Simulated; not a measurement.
**Single-point calculation, with input and output: Ni**

- system: Ni (I4/mmm, 5 atoms in the cell)
- method: DFT LDA, scalar-relativistic, plane waves, PAW, spin-polarised

The structure derives from a Materials Project entry. It belongs to a series of runs on one base structure; here: band edges of the strained film's bulk. Figures and captions count atoms from 1; the log counts them from 0 in places.

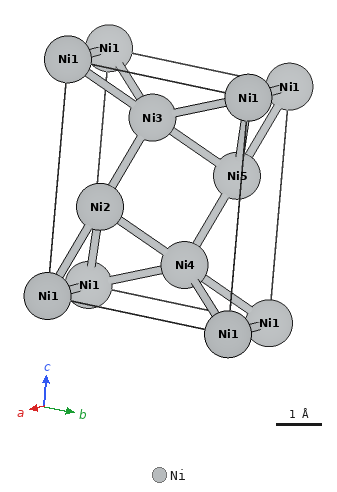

*The structure as given in the input (ball-and-stick view of the reduced cell, seen slightly off an axis; atoms are numbered from 1 in the order of the input).*

Near neighbours in the crystal (not all of them lie inside the picture): Ni has 12 Ni at 2.42 Å.

### Summary

```tsv
quantity	value
outcome	converged
space group (tolerance 0.01 Å)	I4/mmm (139)
electrons treated	90
free energy	−28866.9107 eV
Fermi energy	19.673 eV
gap on the k-point mesh	none (metallic)
net moment of the cell	2.98 μB
integrated absolute moment	3.28 μB
pressure	0.34 GPa
largest force (length of the vector)	under 0.001 eV/Å
hardware	8 threads of AMD EPYC (Zen 3), 189 GiB of memory available, shared host
wall time	74 s (CPU time 8.4 min)
peak memory	2.1 GiB
```

### Input file
```yaml
crystal:
  lattice:
    - [5.401942273, 0.0, 0.0]
    - [0.0, 5.401942273, 0.0]
    - [-1.6205826819, -0.5401942273, 1.7165924868]
  atoms:
    - { symbol: Ni, position: [0.0, 0.0, 0.0], spin: 0.68 }
    - { symbol: Ni, position: [0.2, 0.4, 0.0], spin: 0.68 }
    - { symbol: Ni, position: [0.4, 0.8, 0.0], spin: 0.68 }
    - { symbol: Ni, position: [0.6, 0.2, 0.0], spin: 0.68 }
    - { symbol: Ni, position: [0.8, 0.6, 0.0], spin: 0.68 }
basis:
  ecutwfc: 420
kpoints:
  mp_grid: { grid: [7, 7, 20] }
hamiltonian:
  xc: lda
scf:
  occupations: { method: gaussian, width: 0.1 }
output:
  forces: true
  stress: true
  eigenvalues: true
  populations: true
magnetization:
  spin_polarized: true
```

Launch command:
```bash
dft run input.yaml --threads 8 --pin off --max-ram 20480MiB --backend cpu --events-out ev --progress --plain --runs-dir out
```

### Log
```
Engine: dft, x86_64-unknown-linux-gnu
Pseudopotentials: kind: paw
Pseudopotential: Ni, paw, valence charge 18, recommended cutoff 420 eV (normal), Ni.paw
Functional definition: SPW92
  exchange = slater_x
  correlation = pw_c
Crystal: 5 atoms, lattice volume = 50.092 Å³
Basis set: ecut = 420 eV, 957 PW (Γ)
Bands: 57, of which v1, the nominal top of the filled ones, is band 45 counted from 1 (44 counted from 0)
Symmetry: 10 space group operations
Space group: I4/mmm (ITA 139), of the structure as read, at distance tolerance 3.7e-5 Å
Magnetic group: BNS 139.531 (UNI 1191), of the structure as read, at distance tolerance 3.7e-5 Å
k-points: 491 of 980
Non-local potential: Ni, projectors of the file, l = 0: 3, l = 1: 2, l = 2: 3, l = 3: 1
PAW form: soft (Blöchl's): semilocal exchange-correlation on the pseudo side does not see the compensation charge
PAW frozen core: Ni, regenerated for the run's functional, and the local potential with it (the file was generated under x = pbe(κ = 0.804, μ = 0.2195149727645171), c = pbe(β = 0.06672455060314922))
PAW one-centre angular grid: Ni, 590 points (default); XC on 64 Gauss nodes
Initial density: superposition of atomic densities (chi_scale 0.1, normalization cell)
Starting moments: Σ|m| = 3.4 μB on 5 of 5 sites
Initial wavefunctions: pseudopotential atomic-orbital guess
Functional: x = slater, c = lda
SCF iter   1: F=—  HF=-28863.076761 eV  |F-HF|=—  |Δ(HF+E_count)|=         —  Δρ=1.08e-1 (↑3.12e-2 ↓1.08e-1)  dr2=5.43e0  dr2_m=7.11e-1  M=3.953 μB ∫|m|=4.141 μB  β_m=0.30  ethr=3.10e-3  ⟨swp⟩=4.7  Hψ=170809  notcnv=0  defer=888
Mixer restart at iter 1: flushing history
preconditioner: auto → Kerker (q_TF=auto, 3.008 Å⁻¹)  [metal: Δε(μ)=0.000 eV  Ē_g=9.519 eV  σ=0.100 eV  W_gap=0.00  n_scr=20 (ndim 8)  ℏωp=37.1 eV  f_vac=0.000  D(μ)=6.80/eV (n_scr^D=102)]
spin=Collinear: Kerker preconditioning applied to the charge; magnetization (m = ρ↑ − ρ↓) channel mixes plain (no charge-response kernel on spin).
SCF iter   2: F=—  HF=-28861.668846 eV  |F-HF|=—  |Δ(HF+E_count)|=    1.41e0  Δρ=2.34e-2 (↑2.34e-2 ↓2.12e-2)  dr2=5.47e-2  dr2_m=1.73e-1  M=3.644 μB ∫|m|=3.860 μB  β_m=0.31  ethr=3.10e-3  ⟨swp⟩=2.7  Hψ=94001  notcnv=0  defer=4274
SCF iter   3: F=—  HF=-28863.585658 eV  |F-HF|=—  |Δ(HF+E_count)|=    1.92e0  Δρ=1.88e-2 (↑1.88e-2 ↓8.77e-3)  dr2=8.43e-2  dr2_m=3.35e-2  M=3.467 μB ∫|m|=3.705 μB  β_m=0.50  ethr=6.08e-5  ⟨swp⟩=2.0  Hψ=108301  notcnv=0  defer=4309
SCF iter   4: F=—  HF=-28866.114652 eV  |F-HF|=—  |Δ(HF+E_count)|=    2.53e0  Δρ=2.24e-2 (↑1.22e-2 ↓2.24e-2)  dr2=3.18e-1  dr2_m=1.71e-2  M=3.156 μB ∫|m|=3.428 μB  β_m=0.53  ethr=6.08e-5  ⟨swp⟩=2.4  Hψ=103481  notcnv=0  defer=4306
SCF iter   5: F=—  HF=-28866.630162 eV  |F-HF|=—  |Δ(HF+E_count)|=   5.16e-1  Δρ=4.02e-3 (↑4.02e-3 ↓3.63e-3)  dr2=1.68e-2  dr2_m=6.46e-4  M=3.101 μB ∫|m|=3.374 μB  β_m=0.82  ethr=6.08e-5  ⟨swp⟩=2.1  Hψ=98498  notcnv=0  defer=4303
SCF iter   6: F=—  HF=-28866.909337 eV  |F-HF|=—  |Δ(HF+E_count)|=   2.79e-1  Δρ=1.97e-3 (↑1.31e-3 ↓1.97e-3)  dr2=3.97e-3  dr2_m=8.69e-5  M=2.984 μB ∫|m|=3.274 μB  β_m=0.89  ethr=1.87e-5  ⟨swp⟩=2.0  Hψ=102878  notcnv=0  defer=4597
SCF iter   7: F=—  HF=-28866.910721 eV  |F-HF|=—  |Δ(HF+E_count)|=   1.38e-3  Δρ=5.55e-4 (↑1.55e-4 ↓5.55e-4)  dr2=1.22e-4  dr2_m=3.64e-5  M=2.980 μB ∫|m|=3.272 μB  β_m=0.95  ethr=4.41e-6  ⟨swp⟩=2.0  Hψ=76409  notcnv=0  defer=4595
SCF iter   8: F=—  HF=-28866.910717 eV  |F-HF|=—  |Δ(HF+E_count)|=   4.29e-6  Δρ=2.96e-5 (↑2.83e-5 ↓2.96e-5)  dr2=1.11e-6  dr2_m=1.38e-8  M=2.980 μB ∫|m|=3.272 μB  β_m=0.97  ethr=1.36e-7  ⟨swp⟩=2.1  Hψ=82484  notcnv=0  defer=4595
SCF iter   9: F=—  HF=-28866.910717 eV  |F-HF|=—  |Δ(HF+E_count)|=   1.45e-7  Δρ=7.84e-5 (↑3.34e-5 ↓7.84e-5)  dr2=3.54e-6  dr2_m=2.82e-7  M=2.980 μB ∫|m|=3.272 μB  β_m=0.97  ethr=1.23e-9  ⟨swp⟩=2.0  Hψ=98082  notcnv=0  defer=4595
SCF iter  10: F=—  HF=-28866.910717 eV  |F-HF|=—  |Δ(HF+E_count)|=   4.15e-7  Δρ=3.76e-6 (↑1.38e-6 ↓3.76e-6)  dr2=4.77e-9  dr2_m=1.22e-9  M=2.980 μB ∫|m|=3.272 μB  β_m=0.99  ethr=1.23e-9  ⟨swp⟩=2.2  Hψ=94559  notcnv=0  defer=4595
SCF iter  11: F=-28866.910717 eV  HF=-28866.910717 eV  |F-HF|=5.09e-9  |Δ(HF+E_count)|=  1.09e-10  Δρ=3.25e-6 (↑1.71e-6 ↓3.25e-6)  dr2=5.79e-9  dr2_m=3.99e-10  M=2.980 μB ∫|m|=3.272 μB  ethr=5.30e-12  ⟨swp⟩=6.5  Hψ=233223  notcnv=0
SCF 1 converged in 11 iterations: F = -28866.910717 eV  dr2 = 5.79e-9
  greatest PAW one-centre occupation: 1.002 electrons in one spin orbital (limit 2), on the Ni atom at site 4 (counted from 0), in its partial waves of l = 1
```

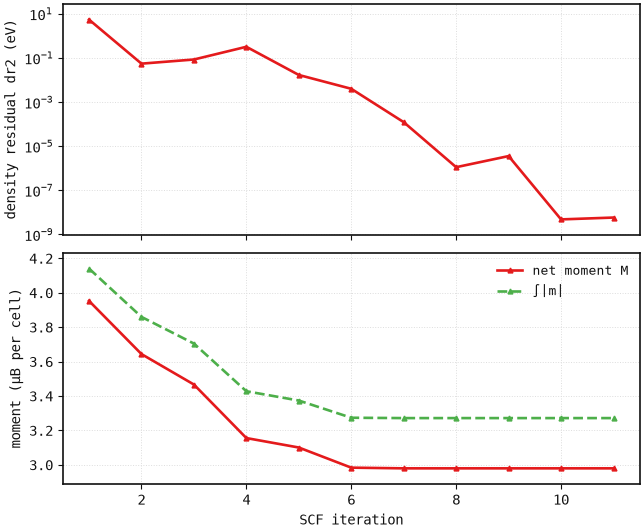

*Convergence of the self-consistent field: density residual dr2 and magnetic moment against the SCF iteration.*

The residual falls unevenly and jumps up by a factor of two or more 2 times on the way down. The net moment goes from 4.0 to 3.0 μB per cell.

```
SCF converged after 11 iterations
Magnetization: 2.9800 μB (46.4900 up, 43.5100 down)
Absolute magnetization: 3.2753 μB (∫|ρ↑−ρ↓|, with the PAW one-centre terms)
Spin contamination: 0.0185 ħ² per cell (⟨S²⟩ above its minimum at these occupations)
Per-site moments (μB) at R_I (Å): [(0.6221286562915197, 0.9965265859690126), (0.6221286562915199, 0.9965265859690124), (0.6221286562915195, 0.9965265859690124), (0.6221286562915198, 0.9965265859690124), (0.6221286562915197, 0.9965265859690124)]
Free energy (F): -28866.910717 eV
Harris-Foulkes:  -28866.910717 eV  (|F-HF|=5.09e-9)
Internal energy: -28866.868487 eV  (E = F + TS)
E sigma→0 (E₀):  -28866.889602 eV
Entropy (-TS):   -0.042230 eV (-8.446 meV/atom)
Fermi energy:    19.673151 eV
--- Per-component energies (eV) ---
  E_band       = -1281.977441
  E_kinetic    = 1422.728846
  E_local      = -16509.252411  (includes V_loc(G=0)·N_el)
  E_nonlocal   = 3188.915621
  E_hartree    = 6893.635517
  E_xc         = -427.294737
  E_vxc        = -553.226423  (∫ρ·V_xc dr)
  E_paw        = -7810.716344  (= ΣΔE_a)
  E_vpaw       = -2618.404656  (= ΣTr[D̂ρ^β])
  E_aug_tail   = 0.002988  (compensation charges beyond the density's cutoff)
  E_ewald      = -15627.058569
  E_core_change = 2.170602  (= ΣΔE_core)
  E_smearing   = -0.042230  (= −TS)
  E_closure    = 0.000000  (closes the sum)
  Σ components = -28866.910717   (vs F -28866.910717, Δ=0.00e0)
--- Forces (eV/Å), atoms counted from 1 ---
  atom   1  Ni     0.00000000     0.00000000     0.00000000
  atom   2  Ni    -0.00000000    -0.00000000    -0.00000000
  atom   3  Ni     0.00000000     0.00000000     0.00000000
  atom   4  Ni     0.00000000    -0.00000000    -0.00000000
  atom   5  Ni     0.00000000     0.00000000     0.00000000
  max |Σ_I F_I| component: 7.11e-26 eV/Å
--- Stress (GPa, compression-positive) ---
        0.603811       0.053426      -0.049582
        0.053426       0.499251      -0.010170
       -0.049582      -0.010169      -0.069533
  P = ⅓ Tr σ = 0.3445 GPa (3.445 kbar)
--- Band table (eV; the first three rows and the last of 982) ---
  k-point 0 ↑: bands = ["-83.2580", "-83.2097", "-83.2097", "-83.2003", "-83.2003", "-44.1584", "-44.1584", "-44.1189", "-44.1189", "-44.0118", "-44.0118", "-43.9725", "-43.9725", "-43.9608", "-43.9608", "-43.9535", "-43.9535", "-43.8956", "-43.8936", "-43.8932", "9.9677", "14.4637", "14.4637", "15.1542", "15.1542", "15.9967", "15.9967", "16.3746", "16.3746", "17.0268", "17.0268", "17.0299", "17.0337", "17.0337", "17.0633", "17.0634", "17.6317", "17.6317", "17.8363", "17.8363", "18.3453", "18.3825", "18.9421", "18.9421", "19.1142", "19.1142", "19.7071", "19.7071", "22.5916", "22.5916", "26.6491", "26.6491", "31.7429", "31.7429", "35.6687", "35.6687", "38.7953"]
  k-point 1 ↑: bands = ["-83.2563", "-83.2109", "-83.2078", "-83.2029", "-83.1980", "-44.1574", "-44.1528", "-44.1355", "-44.1041", "-44.0252", "-43.9988", "-43.9793", "-43.9765", "-43.9632", "-43.9594", "-43.9546", "-43.9483", "-43.9029", "-43.8963", "-43.8959", "10.1059", "14.3109", "14.6543", "14.9963", "15.3185", "15.8456", "16.1367", "16.2537", "16.5346", "16.9136", "16.9439", "16.9760", "16.9867", "17.1052", "17.1053", "17.1298", "17.5533", "17.6881", "17.8162", "18.0821", "18.2947", "18.4016", "18.8698", "18.8718", "19.0418", "19.0483", "19.5360", "20.2011", "21.6376", "23.5060", "26.3179", "27.5153", "30.0923", "33.6032", "34.9438", "36.5918", "37.7014"]
  k-point 2 ↑: bands = ["-83.2516", "-83.2113", "-83.2054", "-83.2054", "-83.1961", "-44.1494", "-44.1492", "-44.1420", "-44.0978", "-44.0383", "-43.9867", "-43.9864", "-43.9836", "-43.9744", "-43.9582", "-43.9491", "-43.9486", "-43.9240", "-43.9042", "-43.9038", "10.5143", "14.2522", "14.8347", "14.8347", "15.4682", "15.7981", "15.9249", "16.5182", "16.5183", "16.8016", "16.8209", "16.8637", "16.8638", "17.1633", "17.2296", "17.2297", "17.5932", "17.5934", "18.0581", "18.1514", "18.3747", "18.4572", "18.5245", "18.9195", "18.9196", "19.0852", "19.5329", "20.8462", "20.8464", "23.8194", "27.0755", "28.6787", "28.6787", "34.3949", "35.3663", "35.9466", "36.3726"]
  k-point 490 ↓: bands = ["-82.4866", "-82.4588", "-82.4545", "-82.4490", "-82.4406", "-43.4384", "-43.4189", "-43.4028", "-43.3618", "-43.2645", "-43.2608", "-43.2549", "-43.2529", "-43.2492", "-43.2268", "-43.2075", "-43.1963", "-43.1925", "-43.1771", "-43.1688", "11.3249", "14.2007", "14.4598", "14.8228", "14.9878", "15.8114", "16.5137", "16.8138", "17.3324", "17.4732", "17.4803", "17.6321", "17.7427", "17.9100", "17.9275", "17.9493", "18.4273", "18.4738", "18.7274", "18.8070", "19.0100", "19.1316", "19.5544", "19.5687", "19.7272", "19.7673", "19.9472", "20.3830", "20.4177", "20.8076", "28.5916", "30.9798", "33.5910", "34.0587", "35.5627", "35.6214", "36.2473"]
--- Löwdin populations: 5 sites ---
  site symbol       q [e]    m [muB]
     0     Ni     17.7825     0.6175
     1     Ni     17.7825     0.6175
     2     Ni     17.7825     0.6175
     3     Ni     17.7825     0.6175
     4     Ni     17.7825     0.6175
  spilling = 0.012085 (of n_electrons = 90.000000)
```

### File populations.tsv
```
# site	symbol	l	j	q_up	q_dn
# orbitals = lowdin
# n_electrons = 90.000000
# spilling = 0.012085
0	Ni	0_3S	-	0.997637	0.997707
0	Ni	0_4S	-	0.468413	0.476265
0	Ni	1_3P	-	2.998831	2.998764
0	Ni	2_3D	-	4.735122	4.109731
1	Ni	0_3S	-	0.997637	0.997707
1	Ni	0_4S	-	0.468413	0.476265
1	Ni	1_3P	-	2.998831	2.998764
1	Ni	2_3D	-	4.735122	4.109731
2	Ni	0_3S	-	0.997637	0.997707
2	Ni	0_4S	-	0.468413	0.476265
2	Ni	1_3P	-	2.998831	2.998764
2	Ni	2_3D	-	4.735122	4.109731
3	Ni	0_3S	-	0.997637	0.997707
3	Ni	0_4S	-	0.468413	0.476265
3	Ni	1_3P	-	2.998831	2.998764
3	Ni	2_3D	-	4.735122	4.109731
4	Ni	0_3S	-	0.997637	0.997707
4	Ni	0_4S	-	0.468413	0.476265
4	Ni	1_3P	-	2.998831	2.998764
4	Ni	2_3D	-	4.735122	4.109731
```

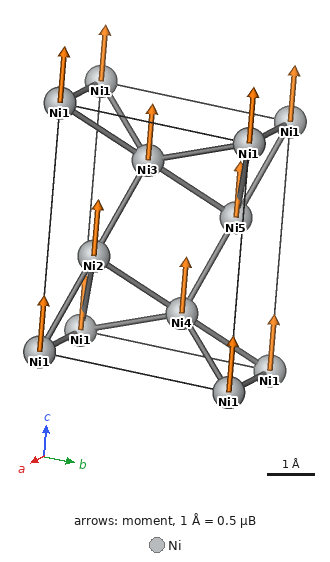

*Magnetic moments of the sites as orange arrows (ball-and-stick view of the reduced cell, seen at an oblique angle; atoms are numbered from 1 in the order of the input); small moments hardly show. The run is collinear, so the axis drawn is arbitrary.*

Site moments: all 5 Ni atoms (0.62 μB). They are counted near the atoms and needn't add up to the moment of the cell.

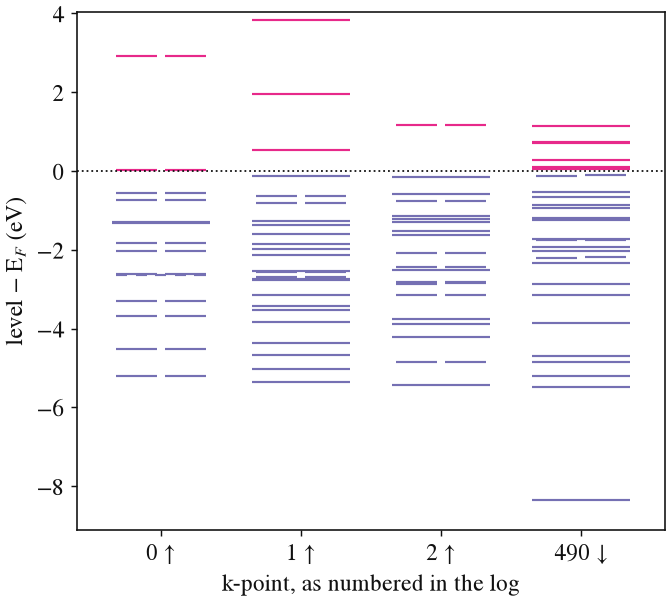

*Kohn–Sham levels near the Fermi level (dotted) at the few k-points that the log prints; levels within 0.02 eV of each other stand side by side.*

The system is metallic on the full mesh.
